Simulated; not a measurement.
**Run report: La2Fe2Si2C, single-point calculation**

System: La2Fe2Si2C (C2/m, 7 atoms in the cell).
Method: DFT, PBEsol, plane waves, PAW, Ueff = 3 eV on Fe d, no spin polarisation.

The structure derives from a Materials Project entry. Figures and captions count atoms from 1; the log counts them from 0 in places.

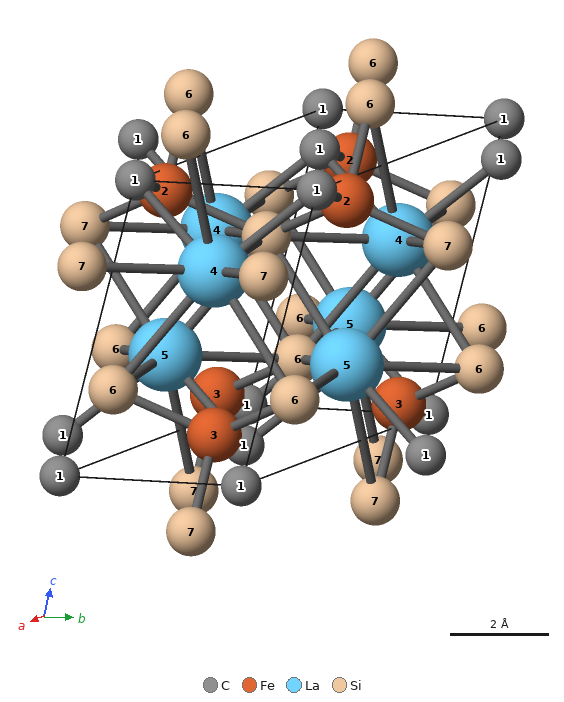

Figure 1. The structure (ball-and-stick view of the cell 2 times as large as that of the calculation, set on its symmetry axes, seen slightly off an axis; bonded neighbours outside the cell are drawn too; atoms are numbered from 1 in the order of the input). An atom can appear more than once, as a periodic image.

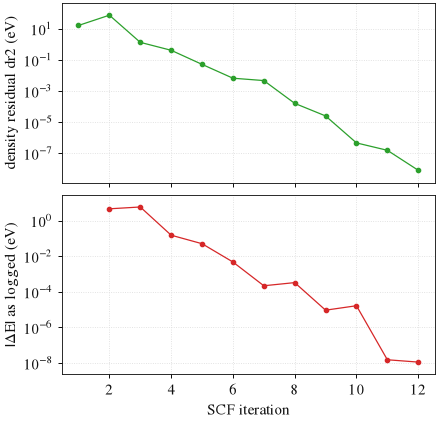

Figure 2. Convergence of the self-consistent field: density residual dr2 and size of the energy change against the SCF iteration. The residual comes down, with one marked jump up, by a factor of about 5, at step 2.

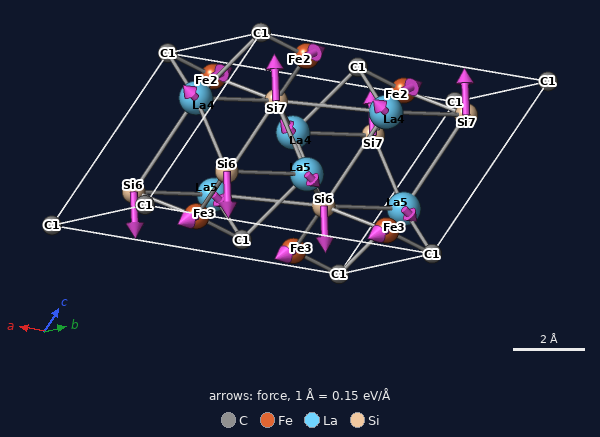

Figure 3. Forces on the atoms as pink arrows (ball-and-stick view of the cell 2 times as large as that of the calculation, set on its symmetry axes, seen at an oblique angle; atoms are numbered from 1 in the order of the input). The largest act on Si6, Si7 (0.20 eV/Å); Fe2, Fe3 (0.12 eV/Å); La4, La5 (0.09 eV/Å). The geometry is not a stationary point of this energy.

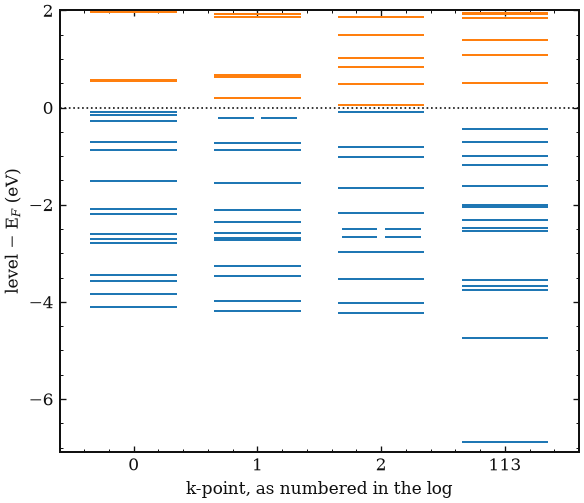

Figure 4. Kohn–Sham levels near the Fermi level (dotted) at the few k-points that the log prints; levels within 0.02 eV of each other stand side by side. The system is metallic on the full mesh.

These pictures come from the run below.

Input
```yaml
crystal:
  lattice:
    - [5.4111115447, -1.993738625, -0.065849375]
    - [5.4111115447, 1.993738625, -0.065849375]
    - [-4.3014849591, 0.0, 5.5923797349]
  atoms:
    - { symbol: C, position: [0.0, 0.0, 0.0] }
    - { symbol: Fe, position: [0.8081671934, 0.8081671934, 0.9187193195] }
    - { symbol: Fe, position: [0.1918328066, 0.1918328066, 0.0812806805] }
    - { symbol: La, position: [0.4416304303, 0.4416304303, 0.6968296752] }
    - { symbol: La, position: [0.5583695697, 0.5583695697, 0.3031703248] }
    - { symbol: Si, position: [0.8148888114, 0.8148888114, 0.2469947423] }
    - { symbol: Si, position: [0.1851111886, 0.1851111886, 0.7530052577] }
basis:
  ecutwfc: 420
kpoints:
  mp_grid: { grid: [8, 8, 6] }
hamiltonian:
  xc: pbesol
  hubbard: { sites: [{ species: Fe, l: d, u_eff: 3.0 }], double_counting: fll }
scf:
  occupations: { method: gaussian, width: 0.05 }
output:
  forces: true
  eigenvalues: true
  stress: true
```

Command:
```bash
dft run input.yaml --threads 8 --pin off --max-ram 14336MiB --backend cpu --events-out ev --progress --plain --runs-dir out
```

What the program printed
```
C: projections on atomic orbitals take those of the free atom [He] 2s2 2p2, of charge +0.00 (hamiltonian.pseudopotentials.projection_atoms); the dataset's partial waves leave at most 3.7e-9 of an orbital's norm unspanned inside its sphere
Fe: projections on atomic orbitals take those of the free atom [Ne] 3s2 3p6 3d6 4s2, of charge +0.00 (hamiltonian.pseudopotentials.projection_atoms); the dataset's partial waves leave at most 1.1e-6 of an orbital's norm unspanned inside its sphere
La: projections on atomic orbitals take those of the free atom [Kr 4d10] 4f0 5s2 5p6 5d1 6s2, of charge +0.00 (hamiltonian.pseudopotentials.projection_atoms); the dataset's partial waves leave at most 1.9e-5 of an orbital's norm unspanned inside its sphere
Si: projections on atomic orbitals take those of the free atom [Ne] 3s2 3p2, of charge +0.00 (hamiltonian.pseudopotentials.projection_atoms); the dataset's partial waves leave at most 6.1e-8 of an orbital's norm unspanned inside its sphere
Engine: dft, aarch64-unknown-linux-gnu
Pseudopotentials: kind: paw
Pseudopotential: C, paw, valence charge 4, recommended cutoff 420 eV (normal), C.paw
Pseudopotential: Fe, paw, valence charge 16, recommended cutoff 420 eV (normal), Fe.paw
Pseudopotential: La, paw, valence charge 11, recommended cutoff 420 eV (normal), La.paw
Pseudopotential: Si, paw, valence charge 4, recommended cutoff 420 eV (normal), Si.paw
Functional definition: PBEsol
  exchange = pbesol_x
  correlation = pbesol_c
Crystal: 7 atoms, lattice volume = 119.536 Å³
Basis set: ecut = 420 eV, 2343 PW (Γ), exchange–correlation on 80×80×96 points (8 copies of the dense FFT grid, shifted against one another)
Bands: 40, of which v1, the nominal top of the filled ones, is band 33 counted from 1 (32 counted from 0)
Symmetry: 4 space group operations
Space group: C2/m (ITA 12), of the structure as read, at distance tolerance 4.9e-5 Å
k-points: 114 of 384
Non-local potential: C, projectors of the file, l = 0: 2, l = 1: 2, l = 2: 1
Non-local potential: Fe, projectors of the file, l = 0: 3, l = 1: 2, l = 2: 3, l = 3: 1
Non-local potential: La, projectors of the file, l = 0: 3, l = 1: 2, l = 2: 2, l = 3: 3
Non-local potential: Si, projectors of the file, l = 0: 2, l = 1: 2, l = 2: 2
PAW form: soft (Blöchl's): semilocal exchange-correlation on the pseudo side does not see the compensation charge
PAW frozen core: C, regenerated for the run's functional, and the local potential with it (the file was generated under x = pbe(κ = 0.804, μ = 0.2195149727645171), c = pbe(β = 0.06672455060314922))
PAW frozen core: Fe, regenerated for the run's functional, and the local potential with it (the file was generated under x = pbe(κ = 0.804, μ = 0.2195149727645171), c = pbe(β = 0.06672455060314922))
PAW frozen core: La, regenerated for the run's functional, and the local potential with it (the file was generated under x = pbe(κ = 0.804, μ = 0.2195149727645171), c = pbe(β = 0.06672455060314922))
PAW frozen core: Si, regenerated for the run's functional, and the local potential with it (the file was generated under x = pbe(κ = 0.804, μ = 0.2195149727645171), c = pbe(β = 0.06672455060314922))
PAW one-centre angular grid: C, 110 points (default); XC on 64 Gauss nodes
PAW one-centre angular grid: Fe, 590 points (default); XC on 64 Gauss nodes
PAW one-centre angular grid: La, 590 points (default); XC on 64 Gauss nodes
PAW one-centre angular grid: Si, 110 points (default); XC on 64 Gauss nodes
Initial density: superposition of atomic densities (chi_scale 0.1, normalization cell, long waves of neutral atoms under a Hubbard term (reshape's long-wave potential 0.00 eV rms, cloud 3.39 Å wide))
Initial wavefunctions: pseudopotential atomic-orbital guess
Functional: x = pbesol(κ = 0.804, μ = 0.12345679012345678), c = pbesol(β = 0.046)
SCF iter   1: F=—  HF=-22709.656754 eV  |F-HF|=—  |Δ(HF+E_count)|=         —  Δρ=1.33e-1  dr2=1.65e1  ethr=3.10e-3  ⟨swp⟩=6.2  Hψ=18625  notcnv=0
preconditioner: auto → Kerker (q_TF=auto, 2.471 Å⁻¹)  [metal: Δε(μ)=0.007 eV  Ē_g=8.195 eV  σ=0.050 eV  W_gap=0.08  n_scr=36 (ndim 8)  ℏωp=23.0 eV  f_vac=0.000  D(μ)=2.35/eV (n_scr^D=16)]
SCF iter   2: F=—  HF=-22714.300921 eV  |F-HF|=—  |Δ(HF+E_count)|=    4.64e0  Δρ=2.46e-1  dr2=7.54e1  ethr=3.10e-3  ⟨swp⟩=4.6  Hψ=12615  notcnv=0  defer=258  recentre
SCF iter   3: F=—  HF=-22708.418482 eV  |F-HF|=—  |Δ(HF+E_count)|=    5.88e0  Δρ=4.12e-2  dr2=1.36e0  ethr=3.10e-3  ⟨swp⟩=4.0  Hψ=12333  notcnv=0  defer=236
SCF iter   4: F=—  HF=-22708.265687 eV  |F-HF|=—  |Δ(HF+E_count)|=   1.53e-1  Δρ=1.56e-2  dr2=4.21e-1  ethr=2.06e-3  ⟨swp⟩=2.7  Hψ=7994  notcnv=0  defer=260
SCF iter   5: F=—  HF=-22708.214788 eV  |F-HF|=—  |Δ(HF+E_count)|=   5.09e-2  Δρ=5.96e-3  dr2=5.25e-2  ethr=6.38e-4  ⟨swp⟩=3.0  Hψ=6285  notcnv=0  defer=260
SCF iter   6: F=—  HF=-22708.210004 eV  |F-HF|=—  |Δ(HF+E_count)|=   4.78e-3  Δρ=2.10e-3  dr2=6.79e-3  ethr=7.96e-5  ⟨swp⟩=3.1  Hψ=7049  notcnv=0  defer=260
SCF iter   7: F=—  HF=-22708.209783 eV  |F-HF|=—  |Δ(HF+E_count)|=   2.21e-4  Δρ=1.69e-3  dr2=4.79e-3  ethr=1.03e-5  ⟨swp⟩=1.7  Hψ=4890  notcnv=0  defer=260
SCF iter   8: F=—  HF=-22708.209451 eV  |F-HF|=—  |Δ(HF+E_count)|=   3.32e-4  Δρ=2.69e-4  dr2=1.65e-4  ethr=7.26e-6  ⟨swp⟩=1.7  Hψ=4595  notcnv=0  defer=260
SCF iter   9: F=—  HF=-22708.209442 eV  |F-HF|=—  |Δ(HF+E_count)|=   9.40e-6  Δρ=1.02e-4  dr2=2.57e-5  ethr=2.50e-7  ⟨swp⟩=2.0  Hψ=6627  notcnv=0  defer=260
SCF iter  10: F=—  HF=-22708.209458 eV  |F-HF|=—  |Δ(HF+E_count)|=   1.67e-5  Δρ=1.67e-5  dr2=4.77e-7  ethr=3.90e-8  ⟨swp⟩=2.0  Hψ=6545  notcnv=0  defer=260
SCF iter  11: F=—  HF=-22708.209458 eV  |F-HF|=—  |Δ(HF+E_count)|=   1.54e-8  Δρ=1.18e-5  dr2=1.60e-7  ethr=1.52e-10  ⟨swp⟩=14.4  Hψ=26103  notcnv=0
SCF iter  12: F=-22708.209458 eV  HF=-22708.209458 eV  |F-HF|=7.86e-9  |Δ(HF+E_count)|=   1.14e-8  Δρ=2.59e-6  dr2=8.33e-9  ethr=1.52e-10  ⟨swp⟩=4.2  Hψ=16689  notcnv=0
SCF 1 converged in 12 iterations: F = -22708.209458 eV  dr2 = 8.33e-9
  greatest PAW one-centre occupation: 1.000 electrons in one spin orbital (limit 2), on the Fe atom at site 2 (counted from 0), in its partial waves of l = 1
SCF converged after 12 iterations
Free energy (F): -22708.209458 eV
Harris-Foulkes:  -22708.209458 eV  (|F-HF|=7.86e-9)
Internal energy: -22708.206590 eV  (E = F + TS)
E sigma→0 (E₀):  -22708.208024 eV
Entropy (-TS):   -0.002869 eV (-0.410 meV/atom)
Fermi energy:    13.065970 eV
--- Per-component energies (eV) ---
  E_band       = -540.121063
  E_kinetic    = 1273.995872
  E_local      = -7450.496068  (includes V_loc(G=0)·N_el)
  E_nonlocal   = 702.906174
  E_hartree    = 3216.886234
  E_xc         = -675.843729
  E_vxc        = -760.599113  (∫ρ·V_xc dr)
  E_hubbard    = 6.126673  (on-site DFT+U / exact-exchange correction)
  E_vhub       = -8.867310  (the Hubbard potential's part of the band-sum identity)
  E_paw        = -14416.146766  (= ΣΔE_a)
  E_vpaw       = -730.842042  (= ΣTr[D̂ρ^β])
  E_aug_tail   = 0.001733  (compensation charges beyond the density's cutoff)
  E_ewald      = -5366.418356
  E_core_change = 0.781644  (= ΣΔE_core)
  E_smearing   = -0.002869  (= −TS)
  E_closure    = -0.000000  (closes the sum)
  Σ components = -22708.209458   (vs F -22708.209458, Δ=0.00e0)
--- Forces (eV/Å), atoms counted from 1 ---
  atom   1  C      0.00000000     0.00000000     0.00000000
  atom   2  Fe    -0.10740189    -0.00000000     0.05198738
  atom   3  Fe     0.10740189     0.00000000    -0.05198738
  atom   4  La     0.07539954     0.00000000     0.04579250
  atom   5  La    -0.07539954    -0.00000000    -0.04579250
  atom   6  Si    -0.01280899     0.00000000    -0.20428735
  atom   7  Si     0.01280899    -0.00000000     0.20428735
  max |Σ_I F_I| component: 0.00e0 eV/Å
--- Stress (GPa, compression-positive) ---
       -0.008946      -0.000000      -0.107964
       -0.000000      -0.703092      -0.000000
       -0.107965      -0.000000      -0.890821
  P = ⅓ Tr σ = -0.5343 GPa (-5.343 kbar)
--- Band table (eV; the first three rows and the last of 114) ---
  k-point 0: bands = ["-72.8313", "-72.8279", "-39.3147", "-39.2960", "-39.0010", "-38.9810", "-38.9163", "-38.9160", "-18.9890", "-18.8351", "-3.4352", "-3.0194", "-2.6018", "-2.5271", "-2.4871", "-2.4552", "2.6516", "4.7178", "5.7086", "8.9511", "9.2358", "9.4978", "9.6236", "10.2788", "10.3617", "10.4619", "10.8738", "10.9737", "11.5633", "12.1845", "12.3555", "12.7839", "12.9118", "12.9781", "13.6087", "13.6301", "15.0350", "15.1043", "15.5118", "15.5522"]
  k-point 1: bands = ["-72.8313", "-72.8279", "-39.3147", "-39.2960", "-39.0010", "-38.9810", "-38.9163", "-38.9160", "-18.9796", "-18.8444", "-3.3957", "-3.0434", "-2.5844", "-2.5542", "-2.5213", "-2.4592", "2.7715", "4.7137", "5.6336", "8.8873", "9.0873", "9.5987", "9.8068", "10.3366", "10.3705", "10.4900", "10.7191", "10.9649", "11.5229", "12.1968", "12.3269", "12.8481", "12.8592", "13.2545", "13.6945", "13.7303", "14.9206", "14.9969", "15.3033", "15.4955"]
  k-point 2: bands = ["-72.8313", "-72.8279", "-39.3147", "-39.2960", "-39.0010", "-38.9810", "-38.9163", "-38.9160", "-18.9550", "-18.8689", "-3.2962", "-3.0871", "-2.6716", "-2.5833", "-2.5537", "-2.4287", "3.0204", "4.7597", "5.4077", "8.8342", "9.0384", "9.5424", "10.0989", "10.3951", "10.3981", "10.5673", "10.5720", "10.8946", "11.4179", "12.0539", "12.2601", "12.9653", "13.1232", "13.5509", "13.8956", "14.0805", "14.5652", "14.9254", "15.1557", "15.3147"]
  k-point 113: bands = ["-72.8313", "-72.8278", "-39.3149", "-39.2957", "-39.0014", "-38.9806", "-38.9167", "-38.9156", "-18.9445", "-18.8785", "-3.2086", "-3.1048", "-2.8878", "-2.5520", "-2.4961", "-2.4666", "3.1495", "4.5961", "6.1861", "8.3209", "9.3142", "9.3996", "9.5059", "10.5289", "10.5767", "10.7576", "11.0184", "11.0509", "11.4547", "11.8806", "12.0744", "12.3516", "12.6173", "13.5654", "14.1554", "14.4663", "14.9181", "14.9832", "15.0082", "15.1291"]
Occupation matrices written to [file]
```

Summary

| quantity | value |
| --- | --- |
| outcome | converged |
| space group (tolerance 0.01 Å) | C2/m (12) |
| electrons treated | 66 |
| free energy | −22708.2095 eV |
| Fermi energy | 13.066 eV |
| gap on the k-point mesh | none (metallic) |
| pressure | −0.53 GPa |
| largest force (length of the vector) | 0.205 eV/Å |
| hardware | 8 threads of Arm Neoverse V1, 24 GiB of memory available, shared host |
| wall time | 9.2 s (CPU time 69 s) |
| peak memory | 1.5 GiB |

Settings chosen away from the usual ones: hamiltonian.hubbard set to {"sites": [{"species": "Fe", "l": "d", "u_eff": 3.0}], "double_counting": "fll"}. The run has no spin polarisation, so a magnetic state may lie lower.
